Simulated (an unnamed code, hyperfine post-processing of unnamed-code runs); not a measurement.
# Fermi-contact shifts in LiCoPO4, part 2 of 2

How far does Co shift the 7Li, 31P and 17O resonances of LiCoPO4 at 320 K?

DFT, PBEsol+U, plane-wave PAW, default files, collinear spin, scalar-relativistic.

So far: The starting structure; Saturated spin state.

**3. One ion reversed at a time**

Above the ordering point the moments are not free: their couplings set the Weiss constant, which scales every shift. Reversing one ion measures these couplings, and shows at once how much of each shift that ion sends.

File input.yaml:

```yaml
crystal:
  lattice:
    - [2.4456343303, 1.4119876389, 15.7370324019]
    - [-2.4456343303, 1.4119876389, 15.7370324019]
    - [0.0, -2.8239752779, 15.7370324019]
  atoms:
    - { symbol: Co, position: [0.920199153, 0.920199153, 0.920199153], spin: -2.6 }
    - { symbol: Co, position: [0.079800847, 0.079800847, 0.079800847], spin: 2.6 }
    - { symbol: Co, position: [0.4202008257, 0.4202008257, 0.4202008257], spin: 2.6 }
    - { symbol: Co, position: [0.5797991743, 0.5797991743, 0.5797991743], spin: 2.6 }
    - { symbol: P, position: [0.287250365, 0.287250365, 0.287250365] }
    - { symbol: P, position: [0.787252088, 0.787252088, 0.787252088] }
    - { symbol: P, position: [0.212747912, 0.212747912, 0.212747912] }
    - { symbol: P, position: [0.712749635, 0.712749635, 0.712749635] }
    - { symbol: O, position: [0.2971225965, 0.9614622952, 0.5695318153] }
    - { symbol: O, position: [0.7971236921, 0.4614645243, 0.0695338198] }
    - { symbol: O, position: [0.9304661802, 0.2028763079, 0.5385354757] }
    - { symbol: O, position: [0.4304681847, 0.7028774035, 0.0385377048] }
    - { symbol: O, position: [0.2028763079, 0.5385354757, 0.9304661802] }
    - { symbol: O, position: [0.7028774035, 0.0385377048, 0.4304681847] }
    - { symbol: O, position: [0.9614622952, 0.5695318153, 0.2971225965] }
    - { symbol: O, position: [0.4614645243, 0.0695338198, 0.7971236921] }
    - { symbol: O, position: [0.5695318153, 0.2971225965, 0.9614622952] }
    - { symbol: O, position: [0.0695338198, 0.7971236921, 0.4614645243] }
    - { symbol: O, position: [0.5385354757, 0.9304661802, 0.2028763079] }
    - { symbol: O, position: [0.0385377048, 0.4304681847, 0.7028774035] }
    - { symbol: O, position: [0.1809742442, 0.1809742442, 0.1809742442] }
    - { symbol: O, position: [0.6809758782, 0.6809758782, 0.6809758782] }
    - { symbol: O, position: [0.8190257558, 0.8190257558, 0.8190257558] }
    - { symbol: O, position: [0.3190241218, 0.3190241218, 0.3190241218] }
    - { symbol: Li, position: [0.8581104452, 0.8581104452, 0.8581104452] }
    - { symbol: Li, position: [0.3581099209, 0.3581099209, 0.3581099209] }
    - { symbol: Li, position: [0.6418900791, 0.6418900791, 0.6418900791] }
    - { symbol: Li, position: [0.1418895548, 0.1418895548, 0.1418895548] }
magnetization:
  spin_polarized: true
kpoints:
  mp_grid: { grid: [5, 5, 5] }
scf:
  lower_state_search: "off"
  occupations: { method: fermi_dirac, width: 0.02 }
hamiltonian:
  xc: pbesol
  hubbard: [{ species: Co, l: d, u_eff: 3.3 }]
output:
  efg:
    contact_densities: true
    quadrupole_moments_barn: { Co: 0.42, O: -0.02558, Li: -0.0401 }
  forces: false
```

Launch:

```sh
$ dft run input.yaml --threads 8 --pin off --max-ram 16384MiB --backend cpu --events-out ev --progress --plain --runs-dir out
```

The log of the run:

```text
[a pick of lines, long numbers rounded; other set-up, energy and force rows are left out]
[...]
atom   1  Co V_zz =   +13.020487   η = 0.0000   by run symmetry: allowed   C_q = +132.2303 MHz
[...]
atom   2  Co V_zz =   +12.849022   η = 0.0000   by run symmetry: allowed   C_q = +130.4889 MHz
[...]
atom   3  Co V_zz =   +12.849069   η = 0.0000   by run symmetry: allowed   C_q = +130.4894 MHz
[...]
atom   4  Co V_zz =   +13.020749   η = 0.0000   by run symmetry: allowed   C_q = +132.2329 MHz
[...]
atom   5  P  V_zz =    -3.339671   η = 0.0000   by run symmetry: allowed
[...]
atom   6  P  V_zz =    -3.322869   η = 0.0000   by run symmetry: allowed
[...]
atom   7  P  V_zz =    -3.339929   η = 0.0000   by run symmetry: allowed
[...]
atom   8  P  V_zz =    -3.322640   η = 0.0000   by run symmetry: allowed
[...]
atom   9  O  V_zz =    +9.670047   η = 0.3063   by run symmetry: allowed   C_q = -5.9811 MHz
[...]
atom  14  O  V_zz =    +9.638797   η = 0.3087   by run symmetry: allowed   C_q = -5.9618 MHz
[...]
atom  15  O  V_zz =    +9.670047   η = 0.3063   by run symmetry: allowed   C_q = -5.9811 MHz
[...]
atom  16  O  V_zz =    +9.638748   η = 0.3087   by run symmetry: allowed   C_q = -5.9618 MHz
[...]
atom  21  O  V_zz =    +7.851543   η = 0.0000   by run symmetry: allowed   C_q = -4.8563 MHz
[...]
atom  22  O  V_zz =    +7.872050   η = 0.0000   by run symmetry: allowed   C_q = -4.8690 MHz
[...]
atom  23  O  V_zz =    +7.871997   η = 0.0000   by run symmetry: allowed   C_q = -4.8690 MHz
[...]
atom  24  O  V_zz =    +7.851564   η = 0.0000   by run symmetry: allowed   C_q = -4.8564 MHz
[...]
atom  25  Li V_zz =    -0.251399   η = 0.0000   by run symmetry: allowed   C_q = +0.2438 MHz
[...]
atom  26  Li V_zz =    -0.251752   η = 0.0000   by run symmetry: allowed   C_q = +0.2441 MHz
[...]
atom  27  Li V_zz =    -0.251402   η = 0.0000   by run symmetry: allowed   C_q = +0.2438 MHz
[...]
atom  28  Li V_zz =    -0.251749   η = 0.0000   by run symmetry: allowed   C_q = +0.2441 MHz
[...]
Occupation matrices written to <dir>
```

Elapsed: 74 s, on 8 threads of Arm Neoverse V2, shared host; peak memory 3 GiB.

The parallel state has -33125.4854 eV at zero smearing. Each flip reverses one ion with all its periodic images. It gives an energy and, by half the change of the contact field, the share of that set of ions in each shift at 320 K (ppm; atoms of one site can get unlike shares):

| atom reversed | energy (eV) | change (meV) | Li | P | O(1) | O(2) |
| --- | --- | --- | --- | --- | --- | --- |
| Co1 | -33125.4736 | 11.8 | 0.4 / 12 / 21 / 57 | -1.0 / 0.1 / 2530 / 4150 | 1.5 / 11900 / 12400 | 16 / 31 / 589 / 780 |

In mean-field theory Θ = ΔE (S + 1) / (6 S k_B): Θ = 38 K. Couplings between an ion and its own images are missing, but in this cell they lie beyond the nearest magnetic neighbours. Θ = 0 is used for the shifts.

**4. Cost against result**

Spin transfer to the ligands hangs on how far the functional delocalises the open shell, so other levels show how much the fields depend on it.

Contact fields (T) with all moments parallel; times on 8 threads of Arm Neoverse V2, shared host. Each level takes the cutoff that its files ask for.

| level | moment (μB) | time | Li | P | O(1) | O(2) |
| --- | --- | --- | --- | --- | --- | --- |
| PBEsol +U Co 3.3 eV | 12.00 | 45 s | 0.0259 | 1.91 | 6.96 | 0.405 |
| r2SCAN +U Co 1 eV | 12.00 | 66 s | 0.0145 | 1.80 | 7.75 | 0.502 |
| PBEsol +U Co 5 eV | 12.00 | 27 s | 0.0221 | 1.84 | 6.36 | 0.368 |

**5. Shifts at temperature**

The shift is δ = B · g μB (S + 1) / (3 k_B (T − Θ)) with g = 2; at 320 K and Θ = 0 K one tesla gives 3499 ppm. The anisotropy is a sum over point dipoles on the Co ions, scaled alike; on atoms bound to Co, spin in their own p shell adds an anisotropy that this leaves out.

| site | nucleus | δ_iso (ppm) | with the calculated Θ | reduced anisotropy (ppm) | asymmetry |
| --- | --- | --- | --- | --- | --- |
| Li | 7Li | 91 | 103 | 1130 | 0.00 |
| P | 31P | 6680 | 7580 | -315 | 0.00 |
| O(1) | 17O | 24300 | 27600 | -1990 | 0.35 |
| O(2) | 17O | 1420 | 1610 | 808 | 0.00 |

The reduced anisotropy is δ_zz − δ_iso, with zz the principal value farthest from δ_iso. The Weiss constant adds its own doubt: exchange couplings from semilocal functionals with a U can miss even their sign, and a Θ lower by 100 K would lower every shift by 24 %.

7Li MAS at 11.7 T (193.6 MHz), 20 kHz, 320 K; contact and dipolar shift alone, no orbital or quadrupolar part; lines under 1.5 % of the strongest are left out. Lines of the NMR spectrum (strongest = 100):

| position (ppm) | label | intensity |
| --- | --- | --- |
| -735.7 | Li -8 | 1.9 |
| -632.4 | Li -7 | 6.4 |
| -529.1 | Li -6 | 25 |
| -425.8 | Li -5 | 77 |
| -322.5 | Li -4 | 100 |
| -219.2 | Li -3 | 66 |
| -115.9 | Li -2 | 44 |
| -12.6 | Li -1 | 17 |
| 90.7 | Li centre | 31 |
| 194.0 | Li +1 | 44 |
| 297.3 | Li +2 | 21 |
| 400.6 | Li +3 | 22 |
| 503.9 | Li +4 | 37 |
| 607.2 | Li +5 | 13 |
| 710.5 | Li +6 | 24 |
| 813.8 | Li +7 | 25 |
| 917.1 | Li +8 | 27 |
| 1020.4 | Li +9 | 20 |
| 1123.7 | Li +10 | 12 |
| 1227.0 | Li +11 | 5.8 |
| 1330.3 | Li +12 | 2.4 |

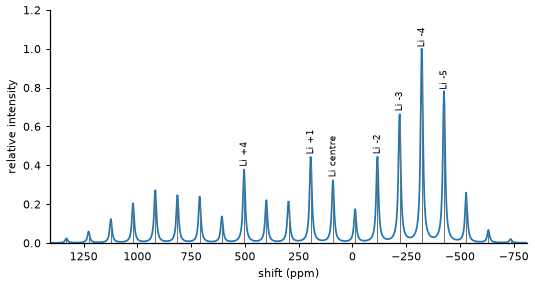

The NMR spectrum, broadened with Lorentzians of width 13 ppm; bars mark the lines.

31P MAS at 11.7 T (201.8 MHz), 20 kHz, 320 K; contact and dipolar shift alone, no orbital or quadrupolar part; lines under 1.5 % of the strongest are left out. NMR lines, with heights relative to the strongest:

| position (ppm) | label | intensity |
| --- | --- | --- |
| 6282.2 | P -4 | 3.1 |
| 6381.3 | P -3 | 10 |
| 6480.4 | P -2 | 38 |
| 6579.5 | P -1 | 32 |
| 6678.6 | P centre | 71 |
| 6777.7 | P +1 | 100 |
| 6876.8 | P +2 | 22 |
| 6975.9 | P +3 | 2.7 |

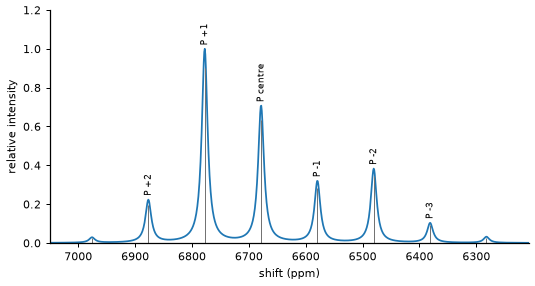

The NMR spectrum, broadened with Lorentzians of width 12 ppm; bars mark the lines.

**6. Results**

| Item | Value |
| --- | --- |
| spin of Co | 1.50 |
| Weiss constant, mean field (rough, not used) | 38 K |
| 7Li contact shift at 320 K, Θ = 0 K | 91 ppm |
| 31P contact shift at 320 K, Θ = 0 K | 6680 ppm |
| 17O contact shift at 320 K, Θ = 0 K | 24300, 1420 ppm |

**Reading.** At 320 K the Co moments shift 7Li on Li by 91 ppm, 31P on P by 6680 ppm, 17O on O(1) by 24300 ppm and 17O on O(2) by 1420 ppm, scaled with a pure Curie law. No measured Weiss constant is at hand, and the one from single flips is too rough to scale with, so the shifts are given for a pure Curie law; each 30 K of Θ would move them by about 9 %. The calculated Θ of 38 K would multiply them by 1.13. Over the levels shown that keep the moment, the field at Li runs from 0.0145 T (r2SCAN +U Co 1 eV) to 0.0259 T (PBEsol +U Co 3.3 eV). 1 further run of this session (trial settings, or flips that did not finish) is not shown. All this holds only well above the ordering temperature and the strongest exchange, neither of which is computed. The orbital (chemical) shift and the pseudocontact shift from g anisotropy are not included. The moment is taken as spin only; Co in this state can carry an orbital part, which raises the real effective moment. For anions bound to the magnetic ion the point-dipole anisotropy lacks the spin in their own p orbitals, and their lines are broad and relax fast. On O(2) total and valence fields differ by over a quarter of the total (by up to 0.75 times the total); that core part hangs on the functional and on the program's treatment of the cores, and where it exceeds the total neither size nor sign of the shift is settled. The dipole sum is for a spherical crystallite; bulk susceptibility, which broadens real lines, and quadrupolar couplings are left out.

[Logs are printed without paths, hosts, clocks, repeated set-up lines and the standing remarks that a program may print on its own settings, such as how far it seeks lower states.]

[Hosts, paths, dates, database ids (printed as entryN), source tags and the programs' standing remarks are cut or masked in the printed files.]
